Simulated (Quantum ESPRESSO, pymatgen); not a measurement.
# Lattice constants of LaP: measured and computed

LaP, cubic, space group Fm3̄m (No. 225), a = 6.025 Å, as measured (Journal of Solid State Chemistry 95, 346 (1991)). The cell and the atoms were relaxed at zero pressure with five functionals in Quantum ESPRESSO.

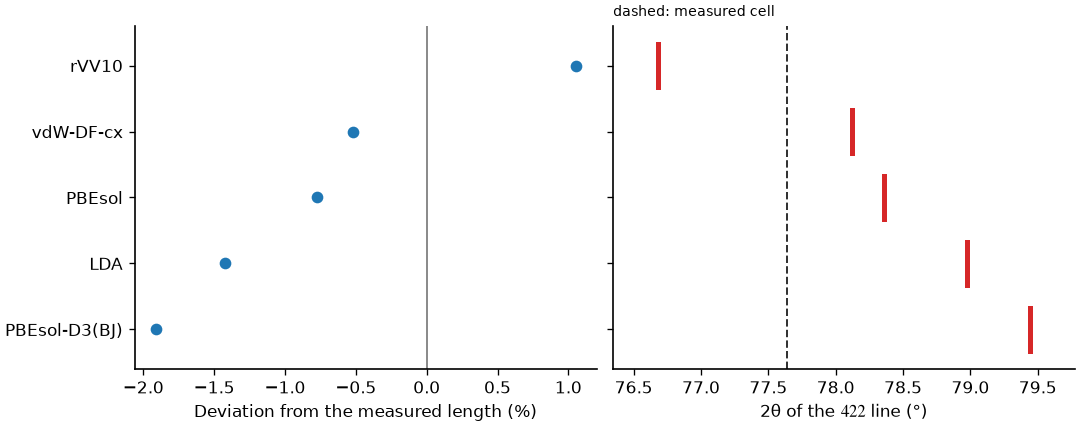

vdW-DF-cx comes closest to the measured volume (−1.6 %); PBEsol-D3(BJ) gives the smallest cell (−5.6 %) and rVV10 the largest (+3.2 %). The dispersion correction in PBEsol-D3(BJ) makes the cell's volume 3.4 % smaller than with PBEsol alone. In a powder pattern that matters: with Cu Kα radiation (1.5418 Å) the (422) line stands at 77.64° for the measured cell and between 76.68° and 79.44° for the computed ones, a smaller cell giving the larger angle. The computed cells leave out thermal expansion and zero-point motion, which usually make a real cell slightly larger; the temperature of the measurement isn't recorded.

| functional | a (Å) | volume (%) |
| --- | --- | --- |
| measured | 6.025 |  |
| PBEsol-D3(BJ) | 5.910 | −5.6 |
| LDA | 5.939 | −4.2 |
| PBEsol | 5.978 | −2.3 |
| vdW-DF-cx | 5.994 | −1.6 |
| rVV10 | 6.088 | +3.2 |

What the underlying runs cost (LaP), on shared hosts:

| program | run | level | atoms | k-mesh | cutoff | hardware | wall time |
| --- | --- | --- | --- | --- | --- | --- | --- |
| pymatgen | X-ray powder pattern | – | – | – | – | 4 threads of Arm Neoverse V2 | 1.7 s |
| Quantum ESPRESSO's pw.x | cell relaxation | PBEsol | 2 | 10×10×10 | 544.2 eV | 4 MPI ranks of Arm Neoverse V2 | 40 s |
| Quantum ESPRESSO's pw.x | cell relaxation | LDA | 2 | 10×10×10 | 544.2 eV | 4 MPI ranks of Arm Neoverse V2 | 37 s |
| Quantum ESPRESSO's pw.x | cell relaxation | PBEsol-D3(BJ) | 2 | 10×10×10 | 544.2 eV | 4 MPI ranks of Arm Neoverse V2 | 39 s |
| Quantum ESPRESSO's pw.x | cell relaxation | vdW-DF-cx | 2 | 10×10×10 | 544.2 eV | 4 MPI ranks of Arm Neoverse V2 | 62 s |
| Quantum ESPRESSO's pw.x | cell relaxation | rVV10 | 2 | 10×10×10 | 544.2 eV | 4 MPI ranks of Arm Neoverse V2 | 55 s |

[This study's Quantum ESPRESSO runs used version 7.5.]
